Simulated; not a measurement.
# H3O (doublet): the correlation ladder at distance H1–H2 along a hydrogen transfer = 0.816 Å, 6-31G, part 2 of 2

Gaussian basis; 6-31G, core rule «outside noble gas», up to 1 orbitals frozen.

## (14) CASSCF and MRCISD+Q, 9 electrons in 7 orbitals

Input file in.yaml:

```yaml
crystal:
  periodic: [false, false, false]
  atoms:
    - {symbol: H, position_ang: [-2.049374, 0.049803, 0.000000]}
    - {symbol: H, position_ang: [-1.233374, 0.049803, 0.000000]}
    - {symbol: O, position_ang: [0.179626, 0.049803, 0.000000]}
    - {symbol: H, position_ang: [0.431485, -0.890147, 0.000000]}
basis:
  gaussian: {orbitals: 6-31G}
magnetization: {spin_polarized: false, initial_magnetization: 1}
correlation: {method: fic_mrcisd_q, electrons: outside_noble_gas, active_space: {window: {electrons: 9, orbitals: 7}, shells: [{species: H, l: s, shell: 1}, {species: O, l: s, shell: 2}, {species: O, l: p, shell: 2}]}}
```

Run with:

```console
$ dft run in.yaml --threads 1 --pin off --events-out ev --progress --plain --max-ram 2393MiB
```

Output, shortened:

```text
Functional definition: HF
  name "HF"
  cite "Fock, Z. Phys. 61, 126 (1930) doi:10.1007/BF01340294"
  parent pbe
[...]
269 factors; integrals over basis functions are off by at most 2.2e-8 eV
[...]
mean field -2080.47364586 eV, -76.4559962898 hartree, gradient 1.7e-6 eV, S^2 0.750000; 6 other end points of the search recorded, 0 dependent functions left out
reference -2080.47364586 eV, -76.4559962898 hartree; 6, 5 occupied and 9, 10 virtual orbitals, 269 factors
state -2081.96704813 eV, -76.5108778110 hartree
contracted CI cycle   1: correlation 0.00000000 eV, 0.0000000000 hartree, residual 1.41e1 eV
contracted CI cycle   2: correlation -2.05778686 eV, -0.0756222724 hartree, residual 3.01e0 eV
contracted CI cycle   3: correlation -2.16414960 eV, -0.0795310308 hartree, residual 7.43e-1 eV
contracted CI cycle   4: correlation -2.17099485 eV, -0.0797825892 hartree, residual 1.85e-1 eV
contracted CI cycle   5: correlation -2.17138146 eV, -0.0797967967 hartree, residual 4.12e-2 eV
contracted CI cycle   6: correlation -2.17140251 eV, -0.0797975703 hartree, residual 7.97e-3 eV
contracted CI cycle   7: correlation -2.17140327 eV, -0.0797975984 hartree, residual 1.53e-3 eV
contracted CI cycle   8: correlation -2.17140330 eV, -0.0797975995 hartree, residual 3.43e-4 eV
state -2081.96704813 eV, -76.5108778110 hartree; corrected -2084.19505013 eV, -76.5927553741 hartree
Total energy: -2084.19505013 eV, -76.5927553741 hartree
Checks for a lower state left out: starts, orbital_swaps
```

It took 0.66 s on 1 thread of Intel Xeon 6975P-C, shared host.

From the report: 390 determinants; active occupations 2.00, 2.00, 1.97, 1.97, 1.00, 0.03, 0.03.

## (15) CASSCF and NEVPT4(SD), 9 electrons in 7 orbitals

Input file in.yaml:

```yaml
crystal:
  periodic: [false, false, false]
  atoms:
    - {symbol: H, position_ang: [-2.049374, 0.049803, 0.000000]}
    - {symbol: H, position_ang: [-1.233374, 0.049803, 0.000000]}
    - {symbol: O, position_ang: [0.179626, 0.049803, 0.000000]}
    - {symbol: H, position_ang: [0.431485, -0.890147, 0.000000]}
basis:
  gaussian: {orbitals: 6-31G}
magnetization: {spin_polarized: false, initial_magnetization: 1}
correlation: {method: fic_nevpt4_sd, electrons: outside_noble_gas, active_space: {window: {electrons: 9, orbitals: 7}, shells: [{species: H, l: s, shell: 1}, {species: O, l: s, shell: 2}, {species: O, l: p, shell: 2}]}}
```

The command is unchanged.

Output:

```text
Functional definition: HF
  name "HF"
  cite "Fock, Z. Phys. 61, 126 (1930) doi:10.1007/BF01340294"
  parent pbe
  exchange = exact_x
  correlation = 0
269 factors; integrals over basis functions are off by at most 2.2e-8 eV
mean field evaluation 1: about -2077.9364 eV, gradient 2.4e1 eV
mean field evaluation 2: about -2077.9370 eV, gradient 2.4e1 eV
mean field evaluation 4: about -2080.1955 eV, gradient 3.7e0 eV
mean field evaluation 8: about -2080.4715 eV, gradient 3.2e-1 eV
mean field evaluation 16: about -2080.0205 eV, gradient 4.3e0 eV
mean field evaluation 32: about -2080.4736 eV, gradient 7.6e-2 eV
mean field -2080.47364586 eV, -76.4559962898 hartree, gradient 1.7e-6 eV, S^2 0.750000; 6 other end points of the search recorded, 0 dependent functions left out
reference -2080.47364586 eV, -76.4559962898 hartree; 6, 5 occupied and 9, 10 virtual orbitals, 269 factors
state -2081.96704813 eV, -76.5108778110 hartree
state -2081.96704813 eV, -76.5108778110 hartree; corrected -2084.15542708 eV, -76.5912992539 hartree
Total energy: -2084.15542708 eV, -76.5912992539 hartree
Checks for a lower state left out: starts, orbital_swaps
```

Wall time 0.66 s (1 thread of Intel Xeon 6975P-C, shared host).

From the report: 390 determinants; active occupations 2.00, 2.00, 1.97, 1.97, 1.00, 0.03, 0.03.

## (16) CASSCF and NEVPT2, 9 electrons in 7 orbitals

Input file in.yaml:

```yaml
crystal:
  periodic: [false, false, false]
  atoms:
    - {symbol: H, position_ang: [-2.049374, 0.049803, 0.000000]}
    - {symbol: H, position_ang: [-1.233374, 0.049803, 0.000000]}
    - {symbol: O, position_ang: [0.179626, 0.049803, 0.000000]}
    - {symbol: H, position_ang: [0.431485, -0.890147, 0.000000]}
basis:
  gaussian: {orbitals: 6-31G}
magnetization: {spin_polarized: false, initial_magnetization: 1}
correlation: {method: sc_nevpt2, electrons: outside_noble_gas, active_space: {window: {electrons: 9, orbitals: 7}, shells: [{species: H, l: s, shell: 1}, {species: O, l: s, shell: 2}, {species: O, l: p, shell: 2}]}}
```

The command is unchanged.

Output:

```text
Functional definition: HF
  name "HF"
  cite "Fock, Z. Phys. 61, 126 (1930) doi:10.1007/BF01340294"
  parent pbe
  exchange = exact_x
  correlation = 0
269 factors; integrals over basis functions are off by at most 2.2e-8 eV
mean field evaluation 1: about -2077.9364 eV, gradient 2.4e1 eV
mean field evaluation 2: about -2077.9370 eV, gradient 2.4e1 eV
mean field evaluation 4: about -2080.1955 eV, gradient 3.7e0 eV
mean field evaluation 8: about -2080.4715 eV, gradient 3.2e-1 eV
mean field evaluation 16: about -2080.0205 eV, gradient 4.3e0 eV
mean field evaluation 32: about -2080.4736 eV, gradient 7.6e-2 eV
mean field -2080.47364586 eV, -76.4559962898 hartree, gradient 1.7e-6 eV, S^2 0.750000; 6 other end points of the search recorded, 0 dependent functions left out
reference -2080.47364586 eV, -76.4559962898 hartree; 6, 5 occupied and 9, 10 virtual orbitals, 269 factors
state -2081.96704813 eV, -76.5108778110 hartree
state -2081.96704813 eV, -76.5108778110 hartree; corrected -2083.82854508 eV, -76.5792865618 hartree
Total energy: -2083.82854508 eV, -76.5792865618 hartree
Checks for a lower state left out: starts, orbital_swaps
```

Wall time 0.39 s (1 thread of Intel Xeon 6975P-C, shared host).

From the report: 390 determinants; active occupations 2.00, 2.00, 1.97, 1.97, 1.00, 0.03, 0.03.

## (17) Full CI

Edit in.yaml of step 16 so:

```diff
@@ -10,2 +10,2 @@
 magnetization: {spin_polarized: false, initial_magnetization: 1}
-correlation: {method: sc_nevpt2, electrons: outside_noble_gas, active_space: {window: {electrons: 9, orbitals: 7}, shells: [{species: H, l: s, shell: 1}, {species: O, l: s, shell: 2}, {species: O, l: p, shell: 2}]}}
+correlation: {method: fci, electrons: outside_noble_gas}
```

The command is unchanged.

Output, shortened:

```text
Functional definition: HF
  name "HF"
  cite "Fock, Z. Phys. 61, 126 (1930) doi:10.1007/BF01340294"
  parent pbe
[...]
269 factors; integrals over basis functions are off by at most 2.2e-8 eV
[...]
mean field -2080.47364586 eV, -76.4559962898 hartree, gradient 1.7e-6 eV, S^2 0.750000; 6 other end points of the search recorded, 0 dependent functions left out
[...]
determinant -2080.47364586 eV, -76.4559962898 hartree, with singles and doubles -2084.18271279 eV, -76.5923019851 hartree
determinant -2080.11480341 eV, -76.4428090730 hartree, with singles and doubles -2083.50188955 eV, -76.5672821925 hartree
1 core orbitals not correlated: weight in the atoms' cores, before any rotation towards them, 1.000 or more for the frozen orbitals, at most 0.000 for the correlated occupied ones
reference -2080.47364586 eV, -76.4559962898 hartree; 5, 4 occupied and 9, 10 virtual orbitals, 269 factors
state -2084.23004675 eV, -76.5940414762 hartree
Total energy: -2084.23004675 eV, -76.5940414762 hartree
```

Wall time 6.5 s (1 thread of Intel Xeon 6975P-C, shared host).

From the report: 1,003,332 determinants, symmetry A'.

## (18) Natural occupations

Natural occupations of the FCI state about the gap (report; correlated orbitals 1 to 10): 1.988, 1.981, 1.967, 1.961, 0.998, 0.034, 0.030, 0.018, 0.011, 0.005. The count of effectively unpaired electrons, Σ n²(2 − n)², is 1.02; a single determinant of this spin has 1.

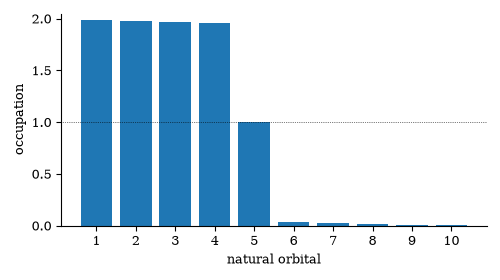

Natural occupations of the FCI state.

## (19) All levels against the top one

The yardstick is full CI for this spin, exact in this basis with these frozen cores. Rows without a time come out of other runs: HF, MP2 and CCSD of CCSD(T), CCSDT of CCSDT(Q), CASSCF and MRCISD of the multireference runs.

Differences are taken before rounding.

```
            method  energy from the lowest RHF (kJ/mol)  from FCI (kJ/mol)    time
               RHF                                  0.0             +362.4        
               UHF                                -13.1             +349.4        
              RMP2                               -306.0              +56.5        
              UMP2                               -310.5              +52.0        
              CISD                               -340.5              +21.9  0.21 s
             RCCSD                               -358.0               +4.5        
             UCCSD                               -358.2               +4.3        
          RCCSD(T)                               -361.1               +1.3  0.27 s
          UCCSD(T)                               -361.2               +1.3  0.24 s
           BCCD(T)                               -361.1               +1.4  0.33 s
            RCCSDT                               -361.7               +0.8        
            UCCSDT                               -361.7               +0.8        
            CISDTQ                               -361.8               +0.6   1.7 s
         RCCSDT(Q)                               -362.4                0.0   1.5 s
         UCCSDT(Q)                               -362.4                0.0   1.3 s
           RCCSDTQ                               -362.4                0.0    12 s
           UCCSDTQ                               -362.4                0.0    13 s
       CASSCF pair                                -64.9             +297.5        
       MRCISD pair                               -345.9              +16.6        
     MRCISD+Q pair                               -361.1               +1.4  0.27 s
    CASSCF valence                               -144.1             +218.3        
    NEVPT2 valence                               -323.7              +38.7  0.39 s
NEVPT4(SD) valence                               -355.2               +7.2  0.66 s
    MRCISD valence                               -353.6               +8.8        
  MRCISD+Q valence                               -359.1               +3.4  0.66 s
               FCI                               -362.4                  0   6.5 s
```

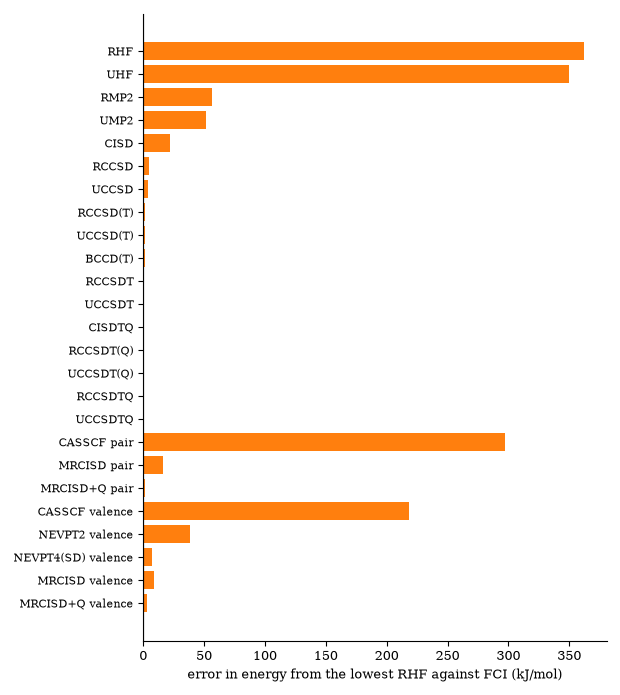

How far each level lands from FCI.

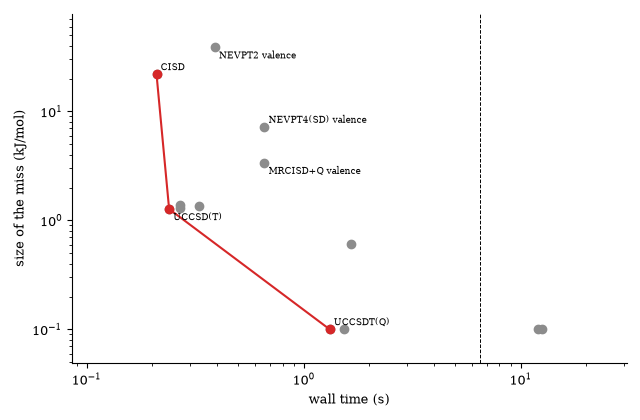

Accuracy for the time spent; red marks the levels that beat every quicker one drawn (of those quicker than the yardstick), and the dashed line is the time of FCI. Only those levels and the largest misses are named. Misses under 0.1 kJ/mol are drawn at that value. Times are from a shared host. Runs this short are mostly start-up, so their order is noise.

Not comparable, so not listed: CASSCF and NEVPT2, 3 electrons in 3 orbitals (they don't share determinant, frozen orbitals or solution with the rows shown, or repeat one).

## (20) Outcome

What follows sums up all 2 parts.

```
                         quantity                                                                                                                         value
         FCI below the RHF energy                                                                                                                    -3.7564 eV
                    RMP2 from FCI                                                                                                                  +56.5 kJ/mol
                    UMP2 from FCI                                                                                                                  +52.0 kJ/mol
                   RCCSD from FCI                                                                                                                   +4.5 kJ/mol
                RCCSD(T) from FCI                                                                                                                   +1.3 kJ/mol
                UCCSD(T) from FCI                                                                                                                   +1.3 kJ/mol
               RCCSDT(Q) from FCI                                                                                                                    0.0 kJ/mol
               UCCSDT(Q) from FCI                                                                                                                    0.0 kJ/mol
           MRCISD+Q pair from FCI                                                                                                                   +1.4 kJ/mol
          NEVPT2 valence from FCI                                                                                                                  +38.7 kJ/mol
      NEVPT4(SD) valence from FCI                                                                                                                   +7.2 kJ/mol
levels within 1 kcal/mol (43 meV)  RCCSD(T), UCCSD(T), BCCD(T), RCCSDT, UCCSDT, CISDTQ, RCCSDT(Q), UCCSDT(Q), RCCSDTQ, UCCSDTQ, MRCISD+Q pair, MRCISD+Q valence
                    T1 diagnostic                                                                                                                         0.034
   effectively unpaired electrons                                                                                                                          1.02
```

What this shows: RCCSD(T) lands +1.3 kJ/mol from the yardstick (0.4 % of the correlation energy). One determinant dominates. Of the multireference levels listed MRCISD+Q pair comes nearest in total energy (+1.4 kJ/mol), which doesn't show that its space is the better one. These misses are within one basis, not against nature; the frozen cores of restricted and unrestricted runs differ, which can shift their rows.
